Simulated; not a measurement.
## Geometry relaxation, with input and output: C (part 1 of 2)

System: C (Fd-3m, 2 atoms in the cell).
Method: DFT LDA, scalar-relativistic, plane waves, PAW, no spin polarisation.

The structure derives from an entry of the Crystallography Open Database. It belongs to a series of runs on one base structure; here: relaxed at 18 GPa. Figures and captions count atoms from 1; the log counts them from 0 in places.

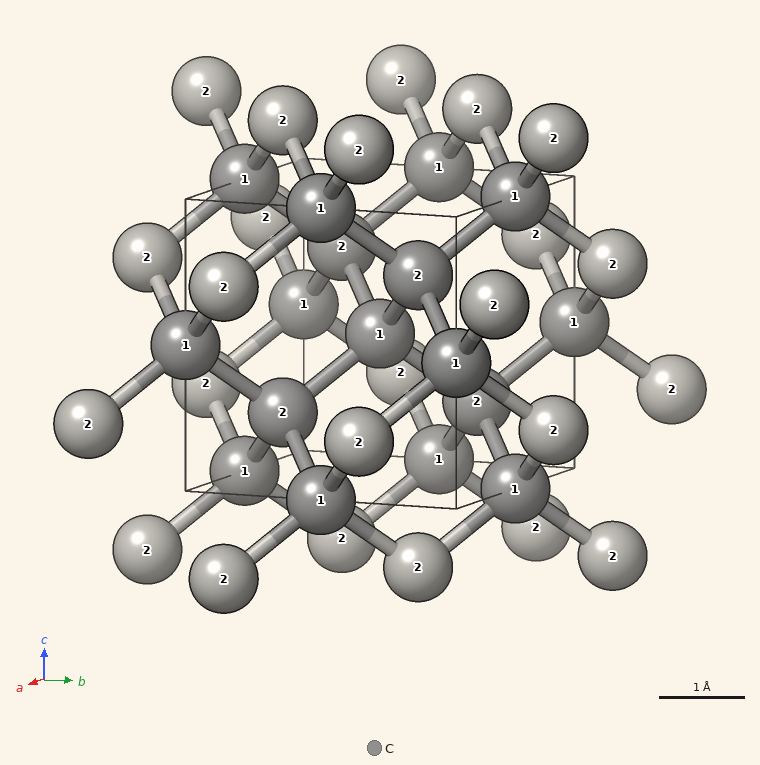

**Figure 1.** The input geometry (ball-and-stick view of the cell 4 times as large as that of the calculation, set on its symmetry axes, seen slightly off an axis; neighbours outside the cell are drawn fainter; atoms are numbered from 1 in the order of the input). Near neighbours in the crystal (not all of them lie inside the picture): C has 4 C at 1.52 Å.

**Summary**

```csv
quantity,value
outcome,converged
space group (tolerance 0.01 Å),Fd-3m (227)
electrons treated,8
free energy,−485.9639 eV
Fermi energy,14.273 eV
gap on the k-point mesh,4.29 eV
pressure,18.00 GPa
final volume,10.62 Å³
largest force (length of the vector) at the end,under 0.001 eV/Å
final cell,"a = 2.467 Å, b = 2.467 Å, c = 2.467 Å, α = 60.00°, β = 60.00°, γ = 60.00°"
hardware,"1 thread of Intel Xeon @ 2.50GHz (Skylake/Cascade Lake), 32 GiB of memory available, shared host"
wall time,4.3 s
peak memory,0.32 GiB
```

The cell was relaxed to the target pressure of the input; what is minimised is then the enthalpy E + pV.

**Input**
```yaml
crystal:
  lattice:
    - [0.0, 1.7573064923, 1.7573064923]
    - [1.7573064923, 0.0, 1.7573064923]
    - [1.7573064923, 1.7573064923, 0.0]
  atoms:
    - { symbol: C, position: [0.5, 0.5, 0.5] }
    - { symbol: C, position: [0.75, 0.75, 0.75] }
basis:
  ecutwfc: 420
kpoints:
  mp_grid: { grid: [12, 12, 12] }
hamiltonian:
  xc: lda
scf:
  occupations: { method: fixed }
output:
  forces: true
  stress: true
  eigenvalues: true
relax:
  adjacent_minimum: "off"
  f_tol: 0.001
  max_steps: 60
  cell: { stress_tol: 0.02, p_target: 18.0 }
```

Run as:
```bash
dft run input.yaml --threads 1 --pin off --max-ram 3072MiB --backend cpu --events-out ev --progress --plain --runs-dir out
```

**Log**
```
Engine: dft, x86_64-unknown-linux-gnu
Pseudopotentials: kind: paw
Pseudopotential: C, paw, valence charge 4, recommended cutoff 420 eV (normal), C.paw
Functional definition: SPW92
  exchange = slater_x
  correlation = pw_c
Crystal: 2 atoms, lattice volume = 10.854 Å³
Basis set: ecut = 420 eV, 181 PW (Γ)
Bands: 8, of which v1, the nominal top of the filled ones, is band 4 counted from 1 (3 counted from 0)
Symmetry: 48 space group operations
Space group: Fd-3m (ITA 227), of the structure as read, at distance tolerance 2.2e-5 Å
k-points: 72 of 1728
Non-local potential: C, projectors of the file, l = 0: 2, l = 1: 2, l = 2: 1
PAW form: soft (Blöchl's): semilocal exchange-correlation on the pseudo side does not see the compensation charge
PAW frozen core: C, regenerated for the run's functional, and the local potential with it (the file was generated under x = pbe(κ = 0.804, μ = 0.2195149727645171), c = pbe(β = 0.06672455060314922))
PAW one-centre angular grid: C, 110 points (default); XC on 64 Gauss nodes
Initial density: superposition of atomic densities (neutral atoms: chi_scale 0, normalization atom), corrected by the library's trained network
Initial wavefunctions: pseudopotential atomic-orbital guess
Functional: x = slater, c = lda
SCF iter   1: F=—  HF=-485.982585 eV  |F-HF|=—  |Δ(HF+E_count)|=         —  Δρ=7.69e-3  dr2=2.51e-3  ethr=1.77e-3  ⟨swp⟩=3.9  Hψ=3396  notcnv=0  defer=115
preconditioner: auto → none  [insulator: Δε(μ)=4.222 eV  Ē_g=20.136 eV  n_scr=0 (ndim 8)  ℏωp=31.9 eV  f_vac=0.000  ε∞_Penn≈3.5]
SCF iter   2: F=—  HF=-485.981945 eV  |F-HF|=—  |Δ(HF+E_count)|=   6.40e-4  Δρ=3.62e-3  dr2=5.15e-4  ethr=3.13e-5  ⟨swp⟩=1.1  Hψ=1160  notcnv=0  defer=113
SCF iter   3: F=—  HF=-485.981803 eV  |F-HF|=—  |Δ(HF+E_count)|=   1.42e-4  Δρ=1.19e-4  dr2=7.02e-7  ethr=6.43e-6  ⟨swp⟩=1.6  Hψ=621  notcnv=0  defer=138
SCF iter   4: F=—  HF=-485.981802 eV  |F-HF|=—  |Δ(HF+E_count)|=   1.01e-6  Δρ=2.27e-5  dr2=2.79e-8  ethr=8.78e-9  ⟨swp⟩=2.3  Hψ=844  notcnv=0
iter 5 did not close the SCF: its close was put off for the readings that it lacked (scf_convergence_deferred on its scf_iter line)
SCF iter   5: F=-485.981802 eV  HF=-485.981802 eV  |F-HF|=3.70e-9  |Δ(HF+E_count)|=  1.60e-10  Δρ=8.51e-6  dr2=6.68e-9  ethr=3.49e-10  ⟨swp⟩=2.0  Hψ=864  notcnv=0
SCF iter   6: F=-485.981802 eV  HF=-485.981802 eV  |F-HF|=5.66e-10  |Δ(HF+E_count)|=   2.28e-9  Δρ=3.27e-6  dr2=1.01e-9  ethr=8.35e-11  ⟨swp⟩=2.5  Hψ=2610  notcnv=0
SCF 1 converged in 6 iterations: F = -485.981802 eV  dr2 = 1.01e-9
  greatest PAW one-centre occupation: 0.643 electrons in one spin orbital (limit 2), on the C atom at site 1 (counted from 0), in its partial waves of l = 0
relax step   1: F+E_penalty+E_count = -485.98180155 eV  Δ(F+E_penalty+E_count) = +0.000e0 eV  max|allowed force component| = 3.816e-17 eV/Å  Δτ_max = 0.0000 Å  P = +6.994 GPa  Ω = 10.854 Å³  (6 SCF iters, dr2 threshold 1.00e-7 eV, accepted)
Crystal: 2 atoms, lattice volume = 10.706 Å³
Initial density: handed on by an earlier stage of this run
Initial wavefunctions: those handed on with the density
iter 1 solved again at ethr=1.84e-5 eV; its pass at ethr=3.10e-3 eV (dr2=1.47e-3 eV) is discarded
SCF iter   1: F=—  HF=-485.973985 eV  |F-HF|=—  |Δ(HF+E_count)|=         —  Δρ=4.02e-3  dr2=1.44e-3  ethr=1.84e-5  ⟨swp⟩=1.1  Hψ=3847  notcnv=0  defer=47
preconditioner: auto → none  [insulator: Δε(μ)=4.295 eV  Ē_g=20.350 eV  n_scr=0 (ndim 8)  ℏωp=32.1 eV  f_vac=0.000  ε∞_Penn≈3.5]
SCF iter   2: F=—  HF=-485.973413 eV  |F-HF|=—  |Δ(HF+E_count)|=   5.72e-4  Δρ=1.32e-3  dr2=1.62e-4  ethr=1.81e-5  ⟨swp⟩=3.0  Hψ=1003  notcnv=0  defer=141
SCF iter   3: F=—  HF=-485.973349 eV  |F-HF|=—  |Δ(HF+E_count)|=   6.35e-5  Δρ=9.81e-5  dr2=3.60e-7  ethr=2.02e-6  ⟨swp⟩=2.4  Hψ=1002  notcnv=0  defer=141
SCF iter   4: F=-485.973349 eV  HF=-485.973349 eV  |F-HF|=2.22e-10  |Δ(HF+E_count)|=   1.79e-7  Δρ=3.42e-6  dr2=4.66e-10  ethr=2.50e-9  ⟨swp⟩=6.0  Hψ=3018  notcnv=0
SCF 2 converged in 4 iterations: F = -485.973349 eV  dr2 = 4.66e-10
  greatest PAW one-centre occupation: 0.646 electrons in one spin orbital (limit 2), on the C atom at site 1 (counted from 0), in its partial waves of l = 0
relax step   2: F+E_penalty+E_count = -485.97334929 eV  Δ(F+E_penalty+E_count) = +8.452e-3 eV  max|allowed force component| = 1.850e-16 eV/Å  Δτ_max = 0.0000 Å  P = +14.077 GPa  Ω = 10.706 Å³  energy of the carried Pulay correction = +1.221e-3 eV  (4 SCF iters, dr2 threshold 2.00e-7 eV, accepted)
Crystal: 2 atoms, lattice volume = 10.626 Å³
iter 1 solved again at ethr=5.62e-6 eV; its pass at ethr=3.10e-3 eV (dr2=4.50e-4 eV) is discarded
SCF iter   1: F=—  HF=-485.966181 eV  |F-HF|=—  |Δ(HF+E_count)|=         —  Δρ=2.24e-3  dr2=4.41e-4  ethr=5.62e-6  ⟨swp⟩=1.0  Hψ=3715  notcnv=0  defer=2
preconditioner: auto → none  [insulator: Δε(μ)=4.304 eV  Ē_g=20.463 eV  n_scr=0 (ndim 8)  ℏωp=32.2 eV  f_vac=0.000  ε∞_Penn≈3.5]
SCF iter   2: F=—  HF=-485.966007 eV  |F-HF|=—  |Δ(HF+E_count)|=   1.74e-4  Δρ=7.35e-4  dr2=4.95e-5  ethr=5.52e-6  ⟨swp⟩=3.0  Hψ=1003  notcnv=0  defer=141
SCF iter   3: F=—  HF=-485.965988 eV  |F-HF|=—  |Δ(HF+E_count)|=   1.90e-5  Δρ=5.48e-5  dr2=1.11e-7  ethr=2.50e-9  ⟨swp⟩=5.1  Hψ=3654  notcnv=0
SCF iter   4: F=-485.965988 eV  HF=-485.965988 eV  |F-HF|=6.54e-11  |Δ(HF+E_count)|=   5.48e-8  Δρ=1.57e-6  dr2=9.64e-11  ethr=1.39e-9  ⟨swp⟩=2.1  Hψ=1844  notcnv=0
SCF 3 converged in 4 iterations: F = -485.965988 eV  dr2 = 9.64e-11
  greatest PAW one-centre occupation: 0.647 electrons in one spin orbital (limit 2), on the C atom at site 1 (counted from 0), in its partial waves of l = 0
relax step   3: F+E_penalty+E_count = -485.96598757 eV  Δ(F+E_penalty+E_count) = +7.362e-3 eV  max|allowed force component| = 1.665e-16 eV/Å  Δτ_max = 0.0000 Å  P = +18.098 GPa  Ω = 10.626 Å³  energy of the carried Pulay correction = +1.890e-3 eV  (4 SCF iters, dr2 threshold 2.00e-7 eV, accepted)
Crystal: 2 atoms, lattice volume = 10.628 Å³
iter 1 solved again at ethr=3.27e-9 eV; its pass at ethr=3.10e-3 eV (dr2=2.61e-7 eV) is discarded
SCF iter   1: F=—  HF=-485.966190 eV  |F-HF|=—  |Δ(HF+E_count)|=         —  Δρ=5.40e-5  dr2=2.56e-7  ethr=3.27e-9  ⟨swp⟩=1.0  Hψ=3715  notcnv=0
preconditioner: auto → none  [insulator: Δε(μ)=4.290 eV  Ē_g=20.460 eV  n_scr=0 (ndim 8)  ℏωp=32.2 eV  f_vac=0.000  ε∞_Penn≈3.5]
SCF iter   2: F=—  HF=-485.966190 eV  |F-HF|=—  |Δ(HF+E_count)|=   1.02e-7  Δρ=1.78e-5  dr2=2.88e-8  ethr=3.20e-9  ⟨swp⟩=2.0  Hψ=852  notcnv=0
SCF iter   3: F=-485.966190 eV  HF=-485.966190 eV  |F-HF|=1.43e-11  |Δ(HF+E_count)|=   1.18e-8  Δρ=1.31e-6  dr2=6.32e-11  ethr=3.01e-10  ⟨swp⟩=4.9  Hψ=2536  notcnv=0
SCF 4 converged in 3 iterations: F = -485.966190 eV  dr2 = 6.32e-11
relax step   4: F+E_penalty+E_count = -485.96618976 eV  Δ(F+E_penalty+E_count) = -2.022e-4 eV  max|allowed force component| = 2.035e-16 eV/Å  Δτ_max = 0.0000 Å  P = +17.999 GPa  Ω = 10.628 Å³  energy of the carried Pulay correction = +1.874e-3 eV  (3 SCF iters, dr2 threshold 2.41e-8 eV, accepted)
Initial wavefunctions: pseudopotential atomic-orbital guess (no wavefunctions were taken with the density)
iter 1 solved again at ethr=1.95e-8 eV; its pass at ethr=3.10e-3 eV (dr2=1.56e-6 eV) is discarded
SCF iter   1: F=—  HF=-485.964408 eV  |F-HF|=—  |Δ(HF+E_count)|=         —  Δρ=2.08e-4  dr2=6.50e-7  ethr=1.95e-8  ⟨swp⟩=2.6  Hψ=4938  notcnv=0  defer=122
preconditioner: auto → none  [insulator: Δε(μ)=4.292 eV  Ē_g=20.460 eV  n_scr=0 (ndim 8)  ℏωp=32.2 eV  f_vac=0.000  ε∞_Penn≈3.5]
SCF iter   2: F=—  HF=-485.964408 eV  |F-HF|=—  |Δ(HF+E_count)|=   5.79e-7  Δρ=1.02e-4  dr2=1.41e-7  ethr=8.13e-9  ⟨swp⟩=1.0  Hψ=576  notcnv=0  defer=9
SCF iter   3: F=—  HF=-485.964408 eV  |F-HF|=—  |Δ(HF+E_count)|=   7.20e-8  Δρ=5.54e-6  dr2=3.86e-10  ethr=1.76e-9  ⟨swp⟩=1.8  Hψ=752  notcnv=0  defer=10
SCF iter   4: F=—  HF=-485.964408 eV  |F-HF|=—  |Δ(HF+E_count)|=  3.45e-10  Δρ=4.38e-7  dr2=4.63e-12  ethr=4.83e-12  ⟨swp⟩=1.3  Hψ=635  notcnv=0  defer=10
SCF iter   5: F=-485.964408 eV  HF=-485.964408 eV  |F-HF|=0.00e0  |Δ(HF+E_count)|=  3.41e-13  Δρ=1.61e-8  dr2=9.87e-15  ethr=1.00e-12  ⟨swp⟩=6.0  Hψ=2709  notcnv=0
SCF 5 converged in 5 iterations: F = -485.964408 eV  dr2 = 9.87e-15
relax step   5: F+E_penalty+E_count = -485.96440825 eV  Δ(F+E_penalty+E_count) = +1.782e-3 eV  max|allowed force component| = 1.469e-16 eV/Å  Δτ_max = 0.0000 Å  P = +17.731 GPa  Ω = 10.628 Å³  stress off target by 2.69e-1 GPa  SCF on the basis re-selected at this cell (its energy is not comparable with the rows above)  (5 SCF iters)
basis re-selected at this cell: Δ(F+E_penalty+E_count) = +1.782e-3 eV, ΔP = -0.268 GPa vs the last step (what re-selecting the basis moved, of the pressure what is left beyond the Pulay correction that the steps carried, after the strain that the cell walked since its last selection, with what the two solves' SCF thresholds leave and, on support functions, any second-order correction that the steps lacked; it is no measure of the basis error at this ecutwfc). This SCF's stress stands 2.69e-1 GPa from its target on what of the cell is left free (relax.cell.stress_tol is 2.00e-2 GPa) and its largest allowed force component is 1.47e-16 eV/Å (relax.f_tol is 1.00e-3 eV/Å): not within both, so this SCF does not close the relaxation
Crystal: 2 atoms, lattice volume = 10.623 Å³
iter 1 solved again at ethr=2.47e-8 eV; its pass at ethr=3.10e-3 eV (dr2=1.97e-6 eV) is discarded
```
